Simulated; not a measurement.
## Run report: PtS2, phonon calculation (part 1 of 2)

System: PtS2 (P-3m1, 3 atoms in the cell).
Method: DFT, PBEsol, PAW with the program's default frozen-core files, scalar-relativistic; harmonic phonons by finite displacements, no spin polarisation.

The structure derives from an entry of the Crystallography Open Database. It belongs to a series of runs on one base structure; here: volume scaled by 0.980, PAW files.

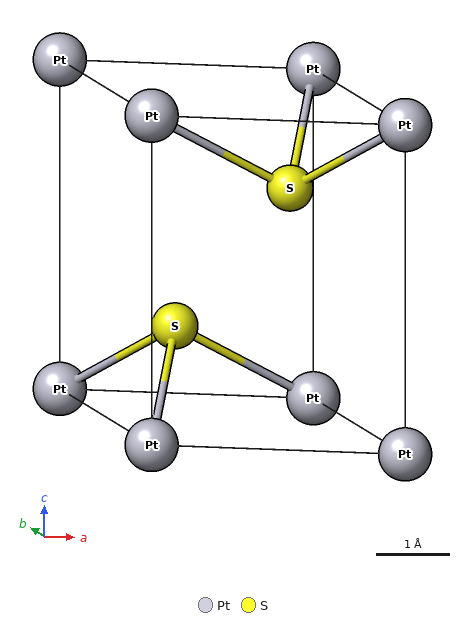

**Figure 1.** The structure (ball-and-stick view of the cell of the calculation, seen slightly off an axis). An atom can appear more than once, as a periodic image.

Input:
```yaml
crystal:
  lattice:
    - [3.55070415542, 0.0, 0.0]
    - [-1.77535207771, 3.07499999992, 0.0]
    - [0.0, 0.0, 4.68522446909]
  atoms:
    - { symbol: Pt, position: [0.0, 0.0, 0.0] }
    - { symbol: S, position: [0.333333333333, 0.666666666667, 0.25764069286] }
    - { symbol: S, position: [0.666666666667, 0.333333333333, 0.74235930714] }
kpoints:
  mp_grid: { grid: [10, 10, 8] }
scf:
  occupations: { method: fermi_dirac, width: 0.1 }
hamiltonian:
  xc: pbesol
  pseudopotentials: { kind: paw }
phonons:
  qmesh: [2, 2, 2]
  qpath:
    path:
      - [0.0, 0.0, 0.0]
      - [0.5, 0.0, 0.0]
      - [0.3333333333, 0.3333333333, 0.0]
      - [0.0, 0.0, 0.0]
      - [0.0, 0.0, 0.5]
      - [0.5, 0.0, 0.5]
      - [0.3333333333, 0.3333333333, 0.5]
      - [0.0, 0.0, 0.5]
      - [0.5, 0.0, 0.5]
    npoints: 6
  temperatures: { t_min: 0, t_max: 1000, t_step: 100 }
```

Command:
```bash
dft run input.yaml --threads 2 --pin off --max-ram 6144MiB --backend cpu --events-out ev --progress --plain --runs-dir out
```

The program's output:
```
Warning: phonons: the dynamical matrix that this run interpolates holds no multipole term above the dipole-dipole one, and a site of this crystal is no centre of inversion, so its interpolated transverse optical and acoustic branches and sound speeds can stay off near Gamma, and the density of states and the thermodynamics with them. What a run solves at a wave vector of phonons.qpoints, Gamma apart, where the deck admits one, is free of this, and under fd what a larger phonons.supercell samples
Engine: dft, x86_64-unknown-linux-gnu
Pseudopotentials: kind: paw
Pseudopotential: Pt, paw, valence charge 18, recommended cutoff 420 eV (normal), Pt.paw
Pseudopotential: S, paw, valence charge 6, recommended cutoff 420 eV (normal), S.paw
Functional definition: PBEsol
  exchange = pbesol_x
  correlation = pbesol_c
Crystal: 12 atoms, lattice volume = 204.621 Å³
Basis set: ecut = 420 eV, 4001 PW (Γ), FFT grids on a1, a1+a2, a3, exchange–correlation on 48×90×128 points (8 copies of the dense FFT grid, shifted against one another)
Bands: 74, of which v1, the nominal top of the filled ones, is band 60 counted from 1 (59 counted from 0)
Symmetry: 16 space group operations
k-points: 66 of 200
Non-local potential: Pt, projectors of the file, l = 0: 3, l = 1: 2, l = 2: 2, l = 3: 1
Non-local potential: S, projectors of the file, l = 0: 2, l = 1: 2, l = 2: 2
PAW form: soft (Blöchl's): semilocal exchange-correlation on the pseudo side does not see the compensation charge
PAW frozen core: Pt, regenerated for the run's functional, and the local potential with it (the file was generated under x = pbe(κ = 0.804, μ = 0.2195149727645171), c = pbe(β = 0.06672455060314922))
PAW frozen core: S, regenerated for the run's functional, and the local potential with it (the file was generated under x = pbe(κ = 0.804, μ = 0.2195149727645171), c = pbe(β = 0.06672455060314922))
PAW one-centre angular grid: Pt, 590 points (default); XC on 64 Gauss nodes
PAW one-centre angular grid: S, 110 points (default); XC on 64 Gauss nodes
Initial density: handed on by an earlier stage of this run
Initial wavefunctions: those handed on with the density
Functional: x = pbesol(κ = 0.804, μ = 0.12345679012345678), c = pbesol(β = 0.046)
SCF iter   1: F=—  HF=-56619.519083 eV  |F-HF|=—  |Δ(HF+E_count)|=         —  Δρ=2.37e-8  dr2=1.03e-12  ethr=1.00e-12  ⟨swp⟩=4.6  Hψ=14136  notcnv=0
preconditioner: auto → Kerker (q_TF=auto, 2.496 Å⁻¹)  [metal: Δε(μ)=0.198 eV  Ē_g=9.289 eV  σ=0.100 eV  W_gap=0.45  n_scr=60 (ndim 8)  ℏωp=24.4 eV  f_vac=0.002  D(μ)=0.95/eV (n_scr^D=2)]
SCF iter   2: F=-56619.519083 eV  HF=-56619.519083 eV  |F-HF|=0.00e0  |Δ(HF+E_count)|=  1.46e-11  Δρ=1.50e-8  dr2=4.11e-13  ethr=1.00e-12  ⟨swp⟩=2.0  Hψ=8854  notcnv=0
SCF 1 converged in 2 iterations: F = -56619.519083 eV  dr2 = 4.11e-13
  greatest PAW one-centre occupation: 1.000 electrons in one spin orbital (limit 2), on the Pt atom at site 9 (counted from 0), in its partial waves of l = 0
Crystal: 3 atoms, lattice volume = 51.155 Å³
Basis set: ecut = 420 eV, 981 PW (Γ), exchange–correlation on 48×48×64 points (8 copies of the dense FFT grid, shifted against one another)
Bands: 19, of which v1, the nominal top of the filled ones, is band 15 counted from 1 (14 counted from 0)
Symmetry: 12 space group operations
k-points: 94 of 800
Initial density: read from a saved state, or passed on in memory by an earlier SCF of this step, an earlier step, the calling program or the single point that the run made first
Initial wavefunctions: pseudopotential atomic-orbital guess
iter 1 solved again at ethr=1.02e-7 eV; its pass at ethr=3.10e-3 eV (dr2=3.05e-5 eV) is discarded
SCF iter   1: F=—  HF=-14154.879779 eV  |F-HF|=—  |Δ(HF+E_count)|=         —  Δρ=9.51e-7  dr2=4.06e-10  ethr=1.02e-7  ⟨swp⟩=3.0  Hψ=13826  notcnv=0
eigensolver tolerance schedule: the retry pair's looser diagonalisation over-reported the residual by 75053.16 of it (diagonalisation noise at an unbounded share of the residual, at the tolerance the schedule requests for it); recorded, not acted on — ethr = c·dr2/N_el stays at c = 1.0e-1
preconditioner: auto → Kerker (q_TF=auto, 2.496 Å⁻¹)  [metal: Δε(μ)=0.198 eV  Ē_g=9.739 eV  σ=0.100 eV  W_gap=0.45  n_scr=20 (ndim 8)  ℏωp=24.4 eV  f_vac=0.002  D(μ)=0.24/eV (n_scr^D=0)]
SCF iter   2: F=-14154.879771 eV  HF=-14154.879771 eV  |F-HF|=7.46e-11  |Δ(HF+E_count)|=   8.55e-6  Δρ=4.87e-7  dr2=1.14e-10  ethr=1.35e-12  ⟨swp⟩=6.0  Hψ=7201  notcnv=0
SCF 2 converged in 2 iterations: F = -14154.879771 eV  dr2 = 1.14e-10
  greatest PAW one-centre occupation: 1.000 electrons in one spin orbital (limit 2), on the Pt atom at site 0 (counted from 0), in its partial waves of l = 0
k-points: 227 of 800 (irreducible under 2 space group operations, time reversal used)
iter 1 solved again at ethr=9.67e-7 eV; its pass at ethr=3.10e-3 eV (dr2=2.90e-4 eV) is discarded
SCF iter   1: F=—  HF=-14154.876468 eV  |F-HF|=—  |Δ(HF+E_count)|=         —  Δρ=6.06e-4  dr2=2.15e-4  ethr=9.67e-7  ⟨swp⟩=2.9  Hψ=28919  notcnv=0  defer=454
preconditioner: auto → Resta (q_TF=auto, 2.496 Å⁻¹)  ε∞=7.3  [insulator: Δε(μ)=0.022 eV  Ē_g=9.739 eV  n_scr=20 (ndim 8)  ℏωp=24.4 eV  f_vac=0.002  ε∞_Penn≈7.3]
SCF iter   2: F=—  HF=-14154.876428 eV  |F-HF|=—  |Δ(HF+E_count)|=   4.02e-5  Δρ=2.04e-4  dr2=1.55e-5  ethr=7.16e-7  ⟨swp⟩=2.5  Hψ=6028  notcnv=0  defer=443
SCF iter   3: F=—  HF=-14154.876424 eV  |F-HF|=—  |Δ(HF+E_count)|=   4.22e-6  Δρ=1.06e-4  dr2=4.10e-6  ethr=5.18e-8  ⟨swp⟩=2.2  Hψ=6672  notcnv=0  defer=4
SCF iter   4: F=—  HF=-14154.876421 eV  |F-HF|=—  |Δ(HF+E_count)|=   3.33e-6  Δρ=4.70e-5  dr2=8.11e-7  ethr=1.37e-8  ⟨swp⟩=1.0  Hψ=4313  notcnv=0
SCF iter   5: F=—  HF=-14154.876419 eV  |F-HF|=—  |Δ(HF+E_count)|=   1.73e-6  Δρ=9.65e-6  dr2=3.80e-8  ethr=2.70e-9  ⟨swp⟩=2.6  Hψ=6793  notcnv=0
SCF iter   6: F=—  HF=-14154.876419 eV  |F-HF|=—  |Δ(HF+E_count)|=   5.97e-9  Δρ=1.46e-6  dr2=9.33e-10  ethr=1.27e-10  ⟨swp⟩=2.1  Hψ=6572  notcnv=0
SCF iter   7: F=-14154.876419 eV  HF=-14154.876419 eV  |F-HF|=1.09e-11  |Δ(HF+E_count)|=  8.37e-11  Δρ=1.54e-7  dr2=1.43e-11  ethr=1.00e-12  ⟨swp⟩=4.0  Hψ=15564  notcnv=0
SCF 3 converged in 7 iterations: F = -14154.876419 eV  dr2 = 1.43e-11
NSCF: frozen V_eff on 227 k-points
Symmetry: 2 space group operations
k-points: 66 of 200 (time reversal used)
iter 1 solved again at ethr=6.10e-8 eV; its pass at ethr=3.10e-3 eV (dr2=7.32e-5 eV) is discarded
SCF iter   1: F=—  HF=-56619.518684 eV  |F-HF|=—  |Δ(HF+E_count)|=         —  Δρ=2.75e-4  dr2=2.36e-5  ethr=6.10e-8  ⟨swp⟩=2.9  Hψ=19367  notcnv=0  defer=46
SCF iter   2: F=—  HF=-56619.518844 eV  |F-HF|=—  |Δ(HF+E_count)|=   1.60e-4  Δρ=1.46e-4  dr2=7.23e-6  ethr=1.97e-8  ⟨swp⟩=1.0  Hψ=4773  notcnv=0  defer=46
SCF iter   3: F=—  HF=-56619.519012 eV  |F-HF|=—  |Δ(HF+E_count)|=   1.68e-4  Δρ=5.74e-6  dr2=1.12e-7  ethr=6.03e-9  ⟨swp⟩=2.4  Hψ=7796  notcnv=0  defer=46
SCF iter   4: F=—  HF=-56619.519012 eV  |F-HF|=—  |Δ(HF+E_count)|=   1.37e-8  Δρ=2.73e-6  dr2=3.62e-8  ethr=9.37e-11  ⟨swp⟩=1.5  Hψ=5435  notcnv=0  defer=46
SCF iter   5: F=—  HF=-56619.519012 eV  |F-HF|=—  |Δ(HF+E_count)|=   4.86e-9  Δρ=1.38e-6  dr2=6.96e-9  ethr=3.01e-11  ⟨swp⟩=2.0  Hψ=7094  notcnv=0  defer=46
SCF iter   6: F=—  HF=-56619.519012 eV  |F-HF|=—  |Δ(HF+E_count)|=  7.42e-10  Δρ=5.54e-7  dr2=1.12e-9  ethr=5.80e-12  ⟨swp⟩=2.8  Hψ=8621  notcnv=0  defer=46
SCF iter   7: F=—  HF=-56619.519012 eV  |F-HF|=—  |Δ(HF+E_count)|=  6.55e-11  Δρ=1.92e-7  dr2=1.50e-10  ethr=1.00e-12  ⟨swp⟩=2.6  Hψ=7627  notcnv=0  defer=46
SCF iter   8: F=—  HF=-56619.519012 eV  |F-HF|=—  |Δ(HF+E_count)|=  1.46e-11  Δρ=7.52e-8  dr2=1.81e-11  ethr=1.00e-12  ⟨swp⟩=1.0  Hψ=4773  notcnv=0  defer=46
SCF iter   9: F=-56619.519012 eV  HF=-56619.519012 eV  |F-HF|=2.91e-11  |Δ(HF+E_count)|=  2.18e-11  Δρ=2.84e-8  dr2=2.28e-12  ethr=1.00e-12  ⟨swp⟩=5.0  Hψ=19262  notcnv=0
SCF 4 converged in 9 iterations: F = -56619.519012 eV  dr2 = 2.28e-12
Symmetry: 1 space group operations
k-points: 102 of 200 (time reversal used)
iter 1 solved again at ethr=5.58e-8 eV; its pass at ethr=3.10e-3 eV (dr2=6.70e-5 eV) is discarded
SCF iter   1: F=—  HF=-56619.518702 eV  |F-HF|=—  |Δ(HF+E_count)|=         —  Δρ=2.71e-4  dr2=2.43e-5  ethr=5.58e-8  ⟨swp⟩=2.9  Hψ=29968  notcnv=0  defer=72
SCF iter   2: F=—  HF=-56619.518858 eV  |F-HF|=—  |Δ(HF+E_count)|=   1.56e-4  Δρ=1.44e-4  dr2=7.25e-6  ethr=2.02e-8  ⟨swp⟩=1.0  Hψ=7382  notcnv=0  defer=72
SCF iter   3: F=—  HF=-56619.519024 eV  |F-HF|=—  |Δ(HF+E_count)|=   1.67e-4  Δρ=5.73e-6  dr2=2.35e-7  ethr=6.04e-9  ⟨swp⟩=2.6  Hψ=12711  notcnv=0  defer=72
SCF iter   4: F=—  HF=-56619.519024 eV  |F-HF|=—  |Δ(HF+E_count)|=   1.34e-8  Δρ=3.26e-6  dr2=8.52e-8  ethr=1.96e-10  ⟨swp⟩=1.1  Hψ=7497  notcnv=0  defer=72
SCF iter   5: F=—  HF=-56619.519024 eV  |F-HF|=—  |Δ(HF+E_count)|=   8.61e-9  Δρ=1.31e-6  dr2=1.46e-8  ethr=7.10e-11  ⟨swp⟩=2.3  Hψ=11076  notcnv=0  defer=72
SCF iter   6: F=—  HF=-56619.519024 eV  |F-HF|=—  |Δ(HF+E_count)|=  9.97e-10  Δρ=5.56e-7  dr2=2.76e-9  ethr=1.22e-11  ⟨swp⟩=1.0  Hψ=7496  notcnv=0  defer=72
SCF iter   7: F=—  HF=-56619.519024 eV  |F-HF|=—  |Δ(HF+E_count)|=  8.00e-11  Δρ=2.66e-7  dr2=3.37e-10  ethr=2.30e-12  ⟨swp⟩=2.2  Hψ=11016  notcnv=0  defer=72
SCF iter   8: F=—  HF=-56619.519024 eV  |F-HF|=—  |Δ(HF+E_count)|=    0.00e0  Δρ=8.56e-8  dr2=5.26e-11  ethr=1.00e-12  ⟨swp⟩=1.0  Hψ=7382  notcnv=0  defer=72
SCF iter   9: F=-56619.519024 eV  HF=-56619.519024 eV  |F-HF|=7.28e-12  |Δ(HF+E_count)|=  1.46e-11  Δρ=3.35e-8  dr2=4.04e-12  ethr=1.00e-12  ⟨swp⟩=4.0  Hψ=31386  notcnv=0
SCF 5 converged in 9 iterations: F = -56619.519024 eV  dr2 = 4.04e-12
iter 1 solved again at ethr=8.74e-9 eV; its pass at ethr=3.10e-3 eV (dr2=1.05e-5 eV) is discarded
SCF iter   1: F=—  HF=-56619.518891 eV  |F-HF|=—  |Δ(HF+E_count)|=         —  Δρ=8.10e-5  dr2=9.29e-6  ethr=8.74e-9  ⟨swp⟩=2.7  Hψ=18464  notcnv=0  defer=53
SCF iter   2: F=—  HF=-56619.519046 eV  |F-HF|=—  |Δ(HF+E_count)|=   1.56e-4  Δρ=4.45e-5  dr2=2.26e-6  ethr=7.74e-9  ⟨swp⟩=1.1  Hψ=4777  notcnv=0  defer=53
SCF iter   3: F=—  HF=-56619.519046 eV  |F-HF|=—  |Δ(HF+E_count)|=   3.53e-7  Δρ=1.16e-5  dr2=4.69e-7  ethr=1.88e-9  ⟨swp⟩=2.0  Hψ=8258  notcnv=0  defer=53
SCF iter   4: F=—  HF=-56619.519046 eV  |F-HF|=—  |Δ(HF+E_count)|=   5.50e-8  Δρ=3.18e-6  dr2=5.47e-8  ethr=3.91e-10  ⟨swp⟩=1.3  Hψ=4815  notcnv=0  defer=53
SCF iter   5: F=—  HF=-56619.519046 eV  |F-HF|=—  |Δ(HF+E_count)|=   5.62e-9  Δρ=1.11e-6  dr2=6.85e-9  ethr=4.56e-11  ⟨swp⟩=2.6  Hψ=6919  notcnv=0  defer=53
SCF iter   6: F=—  HF=-56619.519046 eV  |F-HF|=—  |Δ(HF+E_count)|=  6.04e-10  Δρ=4.66e-7  dr2=9.64e-10  ethr=5.71e-12  ⟨swp⟩=2.3  Hψ=6756  notcnv=0  defer=53
SCF iter   7: F=—  HF=-56619.519046 eV  |F-HF|=—  |Δ(HF+E_count)|=  2.18e-11  Δρ=2.06e-7  dr2=1.29e-10  ethr=1.00e-12  ⟨swp⟩=2.5  Hψ=6991  notcnv=0  defer=53
SCF iter   8: F=—  HF=-56619.519046 eV  |F-HF|=—  |Δ(HF+E_count)|=  1.46e-11  Δρ=1.03e-7  dr2=4.39e-11  ethr=1.00e-12  ⟨swp⟩=1.0  Hψ=4773  notcnv=0  defer=53
SCF iter   9: F=-56619.519046 eV  HF=-56619.519046 eV  |F-HF|=1.46e-11  |Δ(HF+E_count)|=  3.64e-11  Δρ=2.94e-8  dr2=3.69e-12  ethr=1.00e-12  ⟨swp⟩=4.0  Hψ=20040  notcnv=0
SCF 6 converged in 9 iterations: F = -56619.519046 eV  dr2 = 3.69e-12
  greatest PAW one-centre occupation: 1.000 electrons in one spin orbital (limit 2), on the Pt atom at site 6 (counted from 0), in its partial waves of l = 0
iter 1 solved again at ethr=1.26e-12 eV; its pass at ethr=3.10e-3 eV (dr2=1.51e-9 eV) is discarded
```

Cost: the PBEsol phonon run behind this needed 2.2 min (wall time) on 2 threads of Intel Xeon 6975P-C (Granite Rapids), with a peak memory of 1.6 GiB. The host was shared with other jobs. The program was a development build.
